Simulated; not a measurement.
**AlNH3+ (triplet): inputs that go wrong**

3 inputs are run for AlNH3+ (triplet) as typed; the log has to tell whether the result can be used and what must change.

The runs use an electronic-structure code, Gaussian basis; the settings change from run to run.

25 further runs of the same task are left out: 4 for a known fault of the program, 8 that didn't finish, 13 set aside as unsound or not needed.

## (1) The system

The geometry is a PBE0/def2-TZVP stationary point (not a proven minimum) of the parent state, kept for this charge and spin.

5 atoms, charge 1, spin multiplicity 3.

Atoms are counted from 1 here; the program's logs count them from 0.

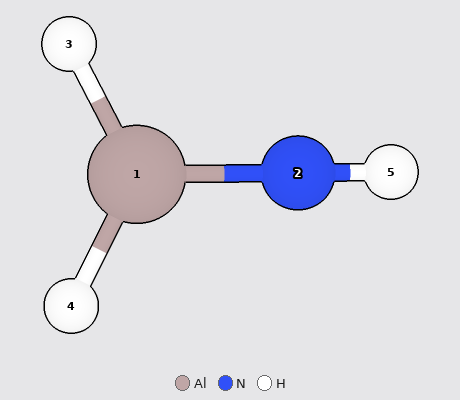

The structure; aluminium light grey, nitrogen blue, hydrogen white; atoms are numbered from 1 in the order of the file.

As a file:

```xyz
5
AlH3N
Al    0.00000    0.00000    0.58510
N     0.00000    0.00000   -1.15918
H     0.00000    1.40726    1.30497
H     0.00000   -1.40726    1.30497
H     0.00000    0.00000   -2.16404
```

## (2) Input 1

File in.yaml:

```yaml
crystal:
  periodic: [false, false, false]
  atoms:
    - {symbol: Al, position_ang: [0.000000, 0.000000, 0.585096]}
    - {symbol: N, position_ang: [0.000000, 0.000000, -1.159176]}
    - {symbol: H, position_ang: [0.000000, 1.407264, 1.304973]}
    - {symbol: H, position_ang: [0.000000, -1.407264, 1.304973]}
    - {symbol: H, position_ang: [0.000000, 0.000000, -2.164038]}
basis:
  gaussian: {orbitals: cc-pVDZ}
total_charge: 1
magnetization: {spin_polarized: false, initial_magnetization: 2}
correlation: {method: sc_nevpt2, electrons: outside_noble_gas, active_space: {window: {electrons: 4, orbitals: 3}}}
multiplicity: 3
```

Run with:

```bash
> dft run in.yaml --threads 1 --pin off --events-out ev --progress --plain --max-ram 2393MiB
```

The program printed:

```text
Error: YAML parse error: error: line 14 column 1: unknown field `multiplicity`, expected one of crystal, accuracy, basis, kpoints, hamiltonian, magnetization, projection, total_charge, correlation, batch, efield, external_charges, scf, relax, neb, saddle, md, ramp, phonons, dielectric, real_time, elastic, magnetic_configurations, gw, evaluate, workflow, output, checkpoint, execution
  --> <input>:14:1
   |
12 | magnetization: {spin_polarized: false, initial_magnetization: 2}
13 | correlation: {method: sc_nevpt2, electrons: outside_noble_gas, ac…
14 | multiplicity: 3
   | ^ unknown field `multiplicity`, expected one of crystal, accuracy, basis, kpoints, hamiltonian, magnetization, projection, total_charge, correlation, batch, efield, external_charges, scf, relax, neb, saddle, md, ramp, phonons, dielectric, real_time, elastic, magnetic_configurations, gw, evaluate, workflow, output, checkpoint, execution
```

Run time: 0.03 s. Hardware: 1 thread of Arm Neoverse V1, shared host.

**Diagnosis.** The run was refused. The input holds a key that the program doesn't read here. Cure: remove it or spell it as the reference does.

## (3) Input 2

File in.yaml:

```yaml
crystal:
  periodic: [false, false, false]
  atoms:
    - {symbol: Al, position_ang: [0.000000, 0.000000, 0.585096]}
    - {symbol: N, position_ang: [0.000000, 0.000000, -1.159176]}
    - {symbol: H, position_ang: [0.000000, 1.407264, 1.304973]}
    - {symbol: H, position_ang: [0.000000, -1.407264, 1.304973]}
    - {symbol: H, position_ang: [0.000000, 0.000000, -2.164038]}
basis:
  gaussian: {orbitals: "6-31G*", point_charges: [{charge: -0.50, position_ang: [2.920, 0.154, 0.798]}]}
total_charge: 1
magnetization: {spin_polarized: false, initial_magnetization: 2}
correlation: {method: sc_nevpt2, electrons: outside_noble_gas, active_space: {window: {electrons: 4, orbitals: 4}, states: [{multiplicity: 3, weights: [1, 1]}], root: 5}}
```

Same command.

The program printed:

```text
Error: the active space averages no state 5, counted from zero
```

It took 0.03 s on 1 thread of Arm Neoverse V1, shared host.

**Diagnosis.** The run was refused. The root asked for lies beyond the states averaged. To mend it, average more states or name a lower root.

## (4) Input 3

File in.yaml:

```yaml
crystal:
  periodic: [false, false, false]
  atoms:
    - {symbol: Al, position_ang: [0.000000, 0.000000, 0.585096]}
    - {symbol: N, position_ang: [0.000000, 0.000000, -1.159176]}
    - {symbol: H, position_ang: [0.000000, 1.407264, 1.304973]}
    - {symbol: H, position_ang: [0.000000, -1.407264, 1.304973]}
    - {symbol: H, position_ang: [0.000000, 0.000000, -2.164038]}
basis:
  gaussian: {orbitals: "6-31G*"}
total_charge: 1
magnetization: {spin_polarized: false, initial_magnetization: 2}
correlation: {active_space: {ras: {orbitals: [4, 2, 28], electrons: 7, max_holes: 2, max_particles: 2}, fixed_orbitals: true}}
output: {forces: true}
```

The command is unchanged.

The program printed:

```text
Functional definition: HF
  name "HF"
  cite "Fock, Z. Phys. 61, 126 (1930) doi:10.1007/BF01340294"
  parent pbe
  exchange = exact_x
  correlation = 0
397 factors; integrals over basis functions are off by at most 7.0e-4 eV
mean field evaluation 1: about -8095.1103 eV, gradient 4.0e1 eV
mean field evaluation 2: about -8095.1396 eV, gradient 4.0e1 eV
mean field evaluation 4: about -8099.3738 eV, gradient 1.2e1 eV
mean field evaluation 8: about -8101.3505 eV, gradient 4.5e0 eV
mean field evaluation 16: about -8101.9772 eV, gradient 3.2e-3 eV
mean field evaluation 32: about -8099.2522 eV, gradient 2.0e-6 eV
mean field evaluation 64: about -8098.7544 eV, gradient 8.2e0 eV
mean field -8101.97718668 eV, -297.7421698929 hartree, gradient 2.5e-6 eV, S^2 2.000000; 5 other end points of the search recorded, 0 dependent functions left out
reference -8101.97718668 eV, -297.7421698929 hartree; 12, 10 occupied and 28, 30 virtual orbitals, 397 factors
Error: 7 electrons in 34 orbitals form no window around the highest filled level of the reference
```

Wall time 0.57 s (1 thread of Arm Neoverse V1, shared host).

Diagnosis: The run stopped with an error. The electron count of the restricted space is wrong. Fix: count the correlated electrons again.

## (5) Summary

```csv
input,level,ended,cause,time
1,"NEVPT2(4,3)/cc-pVDZ",refused,the input holds a key that the program doesn't read here,0.03 s
2,"NEVPT2(4,4)/6-31G*",refused,the root asked for lies beyond the states averaged,0.03 s
3,CISD/6-31G*,stopped by an error,the electron count of the restricted space is wrong,0.57 s
```

2 refused, 1 stopped by an error.
